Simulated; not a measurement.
# Ta: single-point calculation

Ta (slab, 16 atoms in the cell), computed with DFT PBE, scalar-relativistic, plane waves, PAW, no spin polarisation.

The structure derives from an entry of the Crystallography Open Database. It belongs to a series of runs on one base structure; here: the slab at its places in the relaxed adsorbed structure. Figures and captions count atoms from 1; the log counts them from 0 in places.

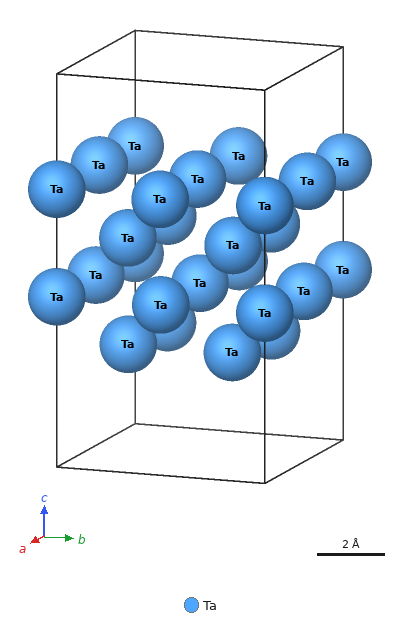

**Figure 1.** The structure as given in the input (spheres-only view of the cell of the calculation, with the vacuum cut short, seen slightly off an axis). An atom can appear more than once, as a periodic image.

Input file:
```yaml
crystal:
  lattice:
    - [6.63757928, 0.0, 0.0]
    - [0.0, 6.63757928, 0.0]
    - [0.0, 0.0, 25.05808446]
  atoms:
    - { symbol: Ta, position: [0.25, 0.75, 0.3192582423] }
    - { symbol: Ta, position: [0.25, 0.25, 0.3192582423] }
    - { symbol: Ta, position: [0.75, 0.75, 0.3192582423] }
    - { symbol: Ta, position: [0.75, 0.25, 0.3192582423] }
    - { symbol: Ta, position: [0.5, 0.5, 0.3854801765] }
    - { symbol: Ta, position: [0.5, 0.0, 0.3854801765] }
    - { symbol: Ta, position: [0.0, 0.5, 0.3854801765] }
    - { symbol: Ta, position: [0.0, 0.0, 0.3854801765] }
    - { symbol: Ta, position: [0.7504626184, 0.2480731244, 0.4489230613] }
    - { symbol: Ta, position: [0.7501758604, 0.7533741034, 0.4497160425] }
    - { symbol: Ta, position: [0.2508958584, 0.2515877856, 0.449075582] }
    - { symbol: Ta, position: [0.2503897328, 0.7492056183, 0.4496149278] }
    - { symbol: Ta, position: [0.0223396356, 0.0087403768, 0.5178676709] }
    - { symbol: Ta, position: [-0.0177167146, 0.4903989517, 0.5129867536] }
    - { symbol: Ta, position: [0.4868429283, 0.0116273115, 0.5190804413] }
    - { symbol: Ta, position: [0.5155802635, 0.4940235598, 0.5130792852] }
basis:
  ecutwfc: 420
kpoints:
  mp_grid: { grid: [3, 3, 1] }
hamiltonian:
  xc: pbe
scf:
  occupations: { method: gaussian, width: 0.1 }
output:
  forces: true
  eigenvalues: true
  write_density: true
  volumetric_format: npy
efield:
  axis: 3
  dipole_correction: true
  ramp_width: 0.04
```

Machine: 4 threads of AMD EPYC (Zen 3), 32 GiB of memory available, shared host.

Run as:
```bash
dft run input.yaml --threads 4 --pin off --max-ram 10240MiB --backend cpu --events-out ev --progress --plain --runs-dir out
```

Log:
```
Engine: dft, x86_64-unknown-linux-gnu
Pseudopotentials: kind: paw
Pseudopotential: Ta, paw, valence charge 13, recommended cutoff 420 eV (normal), Ta.paw
Functional definition: PBE
  parameter kappa = 0.804
  parameter beta = 0.06672455060314922
  exchange = pbe_x(kappa = kappa, mu = beta*pi^2/3)
  correlation = pbe_c(beta = beta)
Crystal: 16 atoms, lattice volume = 1103.996 Å³
Basis set: ecut = 420 eV, 21603 PW (Γ), exchange–correlation on 90×90×360 points (8 copies of the dense FFT grid, shifted against one another)
Bands: 125, of which v1, the nominal top of the filled ones, is band 104 counted from 1 (103 counted from 0)
Symmetry: 1 space group operations
Space group: P1 (ITA 1), of the structure as read, at distance tolerance 1.0e-4 Å
k-points: 5 of 9 (time reversal used)
Non-local potential: Ta, projectors of the file, l = 0: 3, l = 1: 2, l = 2: 2, l = 3: 1
PAW form: soft (Blöchl's): semilocal exchange-correlation on the pseudo side does not see the compensation charge
PAW one-centre angular grid: Ta, 590 points (default); XC on 64 Gauss nodes
Initial density: superposition of atomic densities (neutral atoms: chi_scale 0, normalization atom), corrected by the library's trained network
Initial wavefunctions: pseudopotential atomic-orbital guess
Functional: x = pbe(κ = 0.804, μ = 0.2195149727645171), c = pbe(β = 0.06672455060314922)
SCF iter   1: F=—  HF=-158900.409453 eV  |F-HF|=—  |Δ(HF+E_count)|=         —  Δρ=6.73e-3  dr2=3.13e0  ethr=1.77e-3  p=0.004 e·Å  D=5.77e-4 V/Å  ΔV_dip=-0.01 eV  dr2_dipole=1.17e-1  V_vac-E_F(+/−)=3.95/3.96 eV  ⟨swp⟩=12.0  Hψ=3065  notcnv=0
efield: sawtooth ramp at fractional position 0.8992 (placed from the atoms, in the widest stretch of the axis that holds none; the zero of the levels goes with the place), width 0.0400; the density the first Hamiltonian is built on has a dipole p = 0.004 e·Å; the dipole correction subtracts the counter field D = 5.77e-4 V/Å, which shifts the + side's vacuum level by -0.01 eV against the − side's; the planar-averaged density in the ramp window peaks in size at 8.1e-6 e/Å³
preconditioner: auto → LDOS  [metal: Δε(μ)=0.060 eV  Ē_g=3.197 eV  σ=0.100 eV  W_gap=0.32  n_scr=156 (ndim 8)  ℏωp=10.0 eV  f_vac=0.629  D(μ)=21.54/eV (n_scr^D=110)  β→1.0]
SCF iter   2: F=—  HF=-158900.356684 eV  |F-HF|=—  |Δ(HF+E_count)|=   5.28e-2  Δρ=5.61e-3  dr2=2.43e0  ethr=1.50e-3  p=-0.000 e·Å  D=-4.92e-5 V/Å  ΔV_dip=0.00 eV  dr2_dipole=4.35e-3  V_vac-E_F(+/−)=3.90/3.90 eV  ⟨swp⟩=3.0  Hψ=1049  notcnv=0  defer=33
SCF iter   3: F=—  HF=-158900.201271 eV  |F-HF|=—  |Δ(HF+E_count)|=   1.55e-1  Δρ=1.13e-3  dr2=6.27e-2  ethr=1.17e-3  p=-0.000 e·Å  D=-1.82e-5 V/Å  ΔV_dip=0.00 eV  dr2_dipole=1.86e-5  V_vac-E_F(+/−)=3.94/3.94 eV  ⟨swp⟩=2.8  Hψ=864  notcnv=0  defer=33
SCF iter   4: F=—  HF=-158900.199645 eV  |F-HF|=—  |Δ(HF+E_count)|=   1.63e-3  Δρ=3.08e-4  dr2=2.46e-3  ethr=3.01e-5  p=0.003 e·Å  D=4.59e-4 V/Å  ΔV_dip=-0.01 eV  dr2_dipole=1.14e-4  V_vac-E_F(+/−)=3.93/3.94 eV  ⟨swp⟩=2.6  Hψ=830  notcnv=0  defer=33
SCF iter   5: F=—  HF=-158900.199978 eV  |F-HF|=—  |Δ(HF+E_count)|=   3.33e-4  Δρ=1.14e-4  dr2=3.85e-4  ethr=1.18e-6  p=0.005 e·Å  D=8.96e-4 V/Å  ΔV_dip=-0.02 eV  dr2_dipole=3.88e-5  V_vac-E_F(+/−)=3.93/3.95 eV  ⟨swp⟩=2.8  Hψ=1006  notcnv=0  defer=33
SCF iter   6: F=—  HF=-158900.200007 eV  |F-HF|=—  |Δ(HF+E_count)|=   2.95e-5  Δρ=3.91e-5  dr2=6.07e-5  ethr=1.85e-7  p=0.007 e·Å  D=1.10e-3 V/Å  ΔV_dip=-0.03 eV  dr2_dipole=9.54e-6  V_vac-E_F(+/−)=3.93/3.96 eV  ⟨swp⟩=2.0  Hψ=856  notcnv=0  defer=33
SCF iter   7: F=—  HF=-158900.199718 eV  |F-HF|=—  |Δ(HF+E_count)|=   2.89e-4  Δρ=1.44e-5  dr2=9.47e-6  ethr=2.92e-8  p=0.007 e·Å  D=1.22e-3 V/Å  ΔV_dip=-0.03 eV  dr2_dipole=2.61e-7  V_vac-E_F(+/−)=3.93/3.96 eV  ⟨swp⟩=2.2  Hψ=827  notcnv=0  defer=33
SCF iter   8: F=—  HF=-158900.199719 eV  |F-HF|=—  |Δ(HF+E_count)|=   5.16e-7  Δρ=4.81e-6  dr2=1.03e-6  ethr=4.55e-9  p=0.008 e·Å  D=1.27e-3 V/Å  ΔV_dip=-0.03 eV  dr2_dipole=7.83e-9  V_vac-E_F(+/−)=3.93/3.96 eV  ⟨swp⟩=2.0  Hψ=797  notcnv=0  defer=33
SCF iter   9: F=—  HF=-158900.199719 eV  |F-HF|=—  |Δ(HF+E_count)|=   6.11e-7  Δρ=2.40e-6  dr2=1.71e-7  ethr=4.93e-10  p=0.008 e·Å  D=1.29e-3 V/Å  ΔV_dip=-0.03 eV  dr2_dipole=5.81e-9  V_vac-E_F(+/−)=3.93/3.96 eV  ⟨swp⟩=2.8  Hψ=940  notcnv=0  defer=33
SCF iter  10: F=-158900.199719 eV  HF=-158900.199719 eV  |F-HF|=6.55e-9  |Δ(HF+E_count)|=   4.35e-8  Δρ=8.42e-7  dr2=3.08e-8  ethr=4.81e-11  p=0.008 e·Å  D=1.29e-3 V/Å  ΔV_dip=-0.03 eV  dr2_dipole=2.88e-9  V_vac-E_F(+/−)=3.93/3.96 eV  ⟨swp⟩=15.6  Hψ=2884  notcnv=0
SCF 1 converged in 10 iterations: F = -158900.199719 eV  dr2 = 3.08e-8
  greatest PAW one-centre occupation: 0.999 electrons in one spin orbital (limit 2), on the Ta atom at site 8 (counted from 0), in its partial waves of l = 0
```

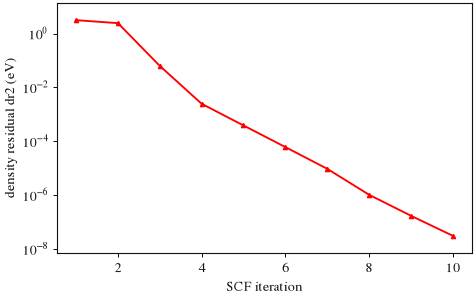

**Figure 2.** Convergence of the self-consistent field: density residual dr2 against the SCF iteration. The residual falls at every step.

```
SCF converged after 10 iterations
Free energy (F): -158900.199719 eV
Harris-Foulkes:  -158900.199719 eV  (|F-HF|=6.55e-9)
Internal energy: -158900.071029 eV  (E = F + TS)
E sigma→0 (E₀):  -158900.135374 eV
Entropy (-TS):   -0.128690 eV (-8.043 meV/atom)
Fermi energy:    2.217493 eV
Dipole field:    D = 0.001256 V/Å  (p = 0.007665 e·Å, saw-weighted, corrected)
Work function:   Φ+ = 3.9324 eV   Φ− = 3.9639 eV
Levels:          The Fermi level and band energies are counted from a zero that moves with the ramp; work functions are not
--- Per-component energies (eV) ---
  E_band       = -5173.467663
  E_kinetic    = 5803.399393
  E_local      = -212909.615096  (includes V_loc(G=0)·N_el)
  E_nonlocal   = 230.501634
  E_hartree    = 103363.039334
  E_xc         = -3467.354062
  E_vxc        = -3227.097118  (∫ρ·V_xc dr)
  E_paw        = -134338.830363  (= ΣΔE_a)
  E_vpaw       = -1796.732877  (= ΣTr[D̂ρ^β])
  E_aug_tail   = 0.002328  (compensation charges beyond the density's cutoff)
  E_efield     = 0.000005  (sawtooth field / dipole correction)
  E_vefield    = 0.011229  (∫n·V_field dr)
  E_ewald      = 82418.785798
  E_smearing   = -0.128690  (= −TS)
  E_closure    = -0.000000  (closes the sum)
  Σ components = -158900.199719   (vs F -158900.199719, Δ=0.00e0)
--- Forces (eV/Å), atoms counted from 1 ---
  atom   1  Ta     0.01765036     0.10969501     1.03361372
  atom   2  Ta     0.01812500    -0.08638668     0.94075920
  atom   3  Ta    -0.01667265     0.03300937     0.95463886
  atom   4  Ta    -0.00625871    -0.06138930     0.85699841
  atom   5  Ta     0.09314154     0.15950317    -1.06751557
  atom   6  Ta    -0.09113905    -0.09813477    -1.19708596
  atom   7  Ta    -0.10477901     0.13842023    -1.07330103
  atom   8  Ta     0.15038851    -0.11736038    -1.14921381
  atom   9  Ta    -0.07008530    -0.21765732     0.93560906
  atom  10  Ta    -0.01001786     0.03298231     1.03113076
  atom  11  Ta    -0.00309986    -0.18767926     0.97755345
  atom  12  Ta     0.01587559     0.25094248     1.12613841
  atom  13  Ta    -0.11011048    -0.06229945    -1.07753973
  atom  14  Ta     0.14106528     0.13927111    -0.52764427
  atom  15  Ta     0.10108022    -0.13715594    -1.29651728
  atom  16  Ta    -0.12515421     0.10424320    -0.46755848
  max |Σ_I F_I| component: 6.57e-5 eV/Å
--- Band table (eV; the first three rows and the last of 5) ---
  k-point 0: bands = ["-66.1012", "-66.0927", "-66.0916", "-66.0885", "-66.0848", "-66.0124", "-65.8877", "-65.8564", "-65.1570", "-65.1157", "-65.0838", "-65.0811", "-65.0661", "-65.0600", "-65.0079", "-64.9679", "-32.7243", "-32.7148", "-32.7095", "-32.7042", "-32.7000", "-32.6974", "-32.6694", "-32.6456", "-32.6257", "-32.6072", "-32.5916", "-32.5804", "-32.5705", "-32.5576", "-32.5023", "-32.4938", "-32.4929", "-32.4565", "-32.4390", "-32.4382", "-32.3732", "-32.3578", "-32.2838", "-32.2500", "-31.9158", "-31.9099", "-31.8744", "-31.8666", "-31.8441", "-31.8399", "-31.8114", "-31.7004", "-31.6941", "-31.6108", "-31.5989", "-31.5233", "-31.5205", "-31.5100", "-31.4996", "-31.4020", "-31.3428", "-31.3262", "-31.3233", "-31.2944", "-31.2830", "-31.2811", "-31.2546", "-31.2398", "-5.1313", "-3.1424", "-2.0905", "-2.0637", "-2.0353", "-2.0301", "-1.5881", "-1.5808", "-1.4492", "-1.2603", "-1.2563", "-1.2433", "-1.2075", "-1.1621", "-1.1530", "-0.0431", "0.1521", "0.1873", "0.4023", "0.4078", "0.4947", "0.5183", "0.8623", "0.8716", "0.9017", "0.9408", "0.9618", "0.9813", "0.9938", "0.9949", "1.6402", "1.6748", "1.9989", "2.0256", "2.0633", "2.1222", "2.1257", "2.1569", "2.2471", "2.4573", "2.5019", "2.5175", "2.5591", "2.6127", "2.6673", "2.7445", "2.8275", "2.9336", "3.0143", "3.1023", "3.1661", "3.1938", "3.8343", "3.9920", "4.0782", "4.0905", "4.2087", "4.4524", "4.4670", "4.4834", "4.5568"]
  k-point 1: bands = ["-66.0991", "-66.0947", "-66.0900", "-66.0884", "-66.0864", "-66.0123", "-65.8878", "-65.8565", "-65.1549", "-65.1144", "-65.0937", "-65.0825", "-65.0617", "-65.0556", "-65.0086", "-64.9681", "-32.7044", "-32.7003", "-32.6946", "-32.6800", "-32.6717", "-32.6646", "-32.6598", "-32.6479", "-32.6243", "-32.5880", "-32.5831", "-32.5804", "-32.5633", "-32.5490", "-32.5343", "-32.5006", "-32.4968", "-32.4800", "-32.4539", "-32.4524", "-32.3999", "-32.3731", "-32.3316", "-32.2543", "-31.9187", "-31.9116", "-31.8923", "-31.8597", "-31.8532", "-31.8311", "-31.7951", "-31.7543", "-31.6849", "-31.6093", "-31.5750", "-31.5659", "-31.5305", "-31.5095", "-31.4009", "-31.3678", "-31.3446", "-31.3327", "-31.3181", "-31.3043", "-31.2965", "-31.2915", "-31.2729", "-31.2527", "-4.5828", "-3.1933", "-2.7767", "-2.1555", "-1.5763", "-1.5637", "-1.3965", "-1.3822", "-1.3544", "-1.1826", "-1.1040", "-0.9414", "-0.8784", "-0.8703", "-0.7933", "-0.0672", "-0.0454", "0.1135", "0.1558", "0.2103", "0.3497", "0.5728", "0.5998", "0.6471", "0.6912", "0.9138", "0.9330", "1.1418", "1.2828", "1.3750", "1.3912", "1.4734", "1.5234", "1.5953", "1.7745", "1.8952", "1.9561", "2.1000", "2.1215", "2.1304", "2.2051", "2.4750", "2.5140", "2.5773", "2.7478", "2.8492", "2.8736", "2.9099", "2.9151", "3.0035", "3.0488", "3.0642", "3.2732", "3.4793", "3.7005", "3.7230", "3.8271", "3.8530", "3.9816", "4.2408", "4.2727"]
  k-point 2: bands = ["-66.0994", "-66.0936", "-66.0913", "-66.0883", "-66.0860", "-66.0125", "-65.8873", "-65.8569", "-65.1534", "-65.1216", "-65.0847", "-65.0788", "-65.0660", "-65.0595", "-65.0072", "-64.9683", "-32.7051", "-32.6983", "-32.6903", "-32.6769", "-32.6714", "-32.6653", "-32.6614", "-32.6501", "-32.6187", "-32.6026", "-32.5818", "-32.5758", "-32.5623", "-32.5503", "-32.5463", "-32.4975", "-32.4911", "-32.4793", "-32.4547", "-32.4518", "-32.4110", "-32.3448", "-32.3112", "-32.2905", "-31.9185", "-31.9112", "-31.8941", "-31.8740", "-31.8407", "-31.8209", "-31.8008", "-31.7629", "-31.6779", "-31.6162", "-31.5749", "-31.5554", "-31.5313", "-31.5079", "-31.4044", "-31.3677", "-31.3443", "-31.3330", "-31.3205", "-31.3052", "-31.2957", "-31.2906", "-31.2728", "-31.2516", "-4.5823", "-3.1941", "-2.7746", "-2.1543", "-1.5754", "-1.5400", "-1.3925", "-1.3877", "-1.3380", "-1.1819", "-1.0956", "-0.9414", "-0.9159", "-0.8212", "-0.8154", "-0.0546", "-0.0488", "0.1088", "0.2078", "0.2675", "0.2773", "0.5714", "0.6264", "0.6642", "0.6826", "0.9133", "0.9363", "1.1361", "1.2568", "1.3655", "1.3746", "1.4846", "1.5454", "1.5831", "1.8014", "1.8722", "1.9504", "2.0922", "2.1180", "2.1631", "2.1950", "2.4723", "2.5232", "2.5911", "2.6112", "2.7832", "2.8451", "2.8904", "2.9075", "3.0513", "3.1352", "3.2078", "3.2618", "3.3065", "3.6942", "3.7151", "3.8265", "3.8773", "4.0119", "4.2429", "4.2810"]
  k-point 4: bands = ["-66.0973", "-66.0933", "-66.0917", "-66.0883", "-66.0878", "-66.0124", "-65.8873", "-65.8569", "-65.1520", "-65.1198", "-65.0903", "-65.0829", "-65.0630", "-65.0559", "-65.0073", "-64.9683", "-32.6905", "-32.6707", "-32.6651", "-32.6623", "-32.6503", "-32.6492", "-32.6487", "-32.6418", "-32.6069", "-32.5906", "-32.5824", "-32.5707", "-32.5471", "-32.5423", "-32.5356", "-32.5256", "-32.5122", "-32.5083", "-32.4829", "-32.4561", "-32.4110", "-32.3881", "-32.3413", "-32.3102", "-31.9323", "-31.8875", "-31.8771", "-31.8478", "-31.8414", "-31.8257", "-31.8105", "-31.7507", "-31.7105", "-31.6385", "-31.6251", "-31.6107", "-31.4933", "-31.4402", "-31.4224", "-31.3688", "-31.3453", "-31.3375", "-31.3130", "-31.3061", "-31.2967", "-31.2820", "-31.2698", "-31.2476", "-4.0612", "-2.7692", "-2.7645", "-2.3397", "-1.9567", "-1.6224", "-1.5435", "-0.8423", "-0.8290", "-0.7761", "-0.7188", "-0.7083", "-0.5900", "-0.3661", "-0.3296", "-0.3006", "-0.0322", "-0.0143", "0.0210", "0.1877", "0.3258", "0.4965", "0.6772", "0.7023", "0.7384", "0.7619", "0.7817", "0.8800", "0.9728", "1.1701", "1.2322", "1.2879", "1.3460", "1.3848", "1.4120", "1.4381", "1.4541", "1.5273", "1.5755", "2.1750", "2.2436", "2.2983", "2.4065", "2.4910", "2.5094", "2.5321", "2.5564", "2.6219", "2.6635", "2.7387", "2.8209", "2.9338", "3.0602", "3.1673", "3.2246", "3.3195", "3.6392", "3.9271", "3.9765", "4.0296", "4.1248"]
```

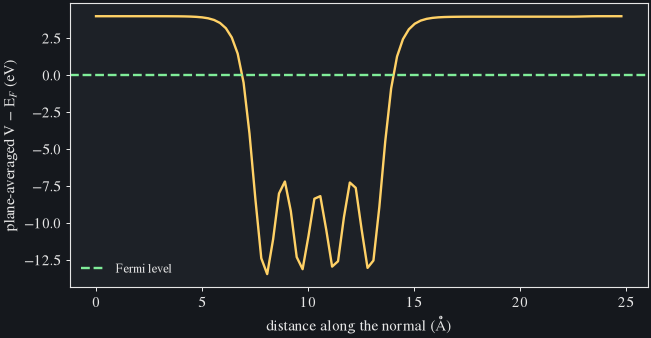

**Figure 3.** Plane average of the electrostatic potential energy of an electron across the cell, from the Fermi level. The vacuum level lies 3.93 eV above the Fermi level on the upper side and 3.96 eV on the lower.

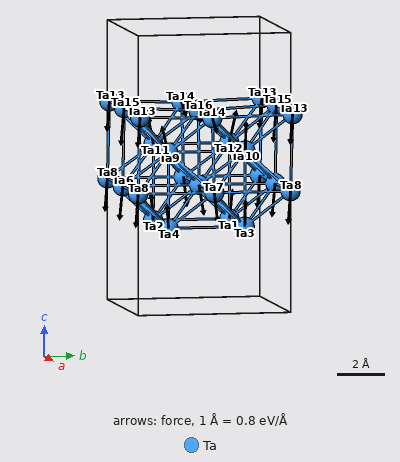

**Figure 4.** Forces on the atoms as black arrows (ball-and-stick view of the cell of the calculation, with the vacuum cut short, seen slightly off an axis; atoms are numbered from 1 in the order of the input). The largest act on Ta15 (1.31 eV/Å); Ta6 (1.20 eV/Å); Ta8 (1.16 eV/Å); Ta12 (1.15 eV/Å), among others. The geometry is not a stationary point of this energy.

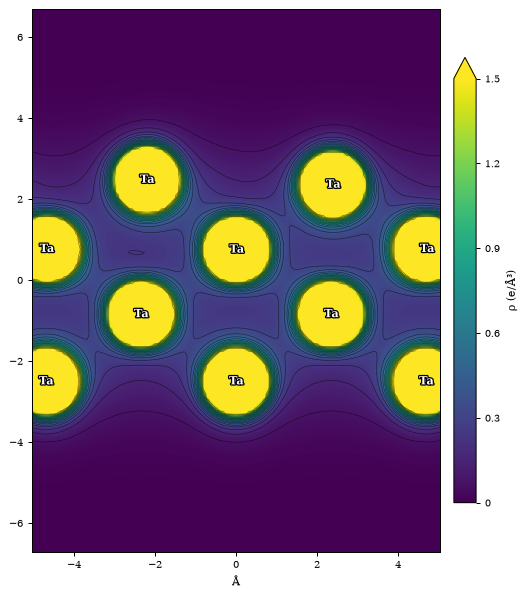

**Figure 5.** Valence pseudo-density on the (11̄0) plane of the calculation cell, a cut from vacuum to vacuum. The section cuts through Ta sites. Ta–Ta (2.81 Å): ρ at the midpoint is about 0.34 e/Å³. Ta–Ta (2.87 Å): ρ at the midpoint is about 0.31 e/Å³. Ta–Ta (3.01 Å): ρ at the midpoint is about 0.25 e/Å³. The density dies away to nearly zero in the vacuum. Core electrons are frozen (PAW), so the fields are smoothed inside the atomic spheres.

Results in brief:

```tsv
quantity	value
outcome	converged
electrons treated	208
free energy	−158900.1997 eV
work function, top face	3.93 eV
work function, bottom face	3.96 eV
Fermi energy	2.217 eV
gap on the k-point mesh	none (metallic)
work function (upper face)	3.93 eV
largest force (length of the vector)	1.308 eV/Å
wall time	15 s (CPU time 59 s)
peak memory	2.6 GiB
```

Remarks:

Spin–orbit coupling is left out, which matters for Ta.
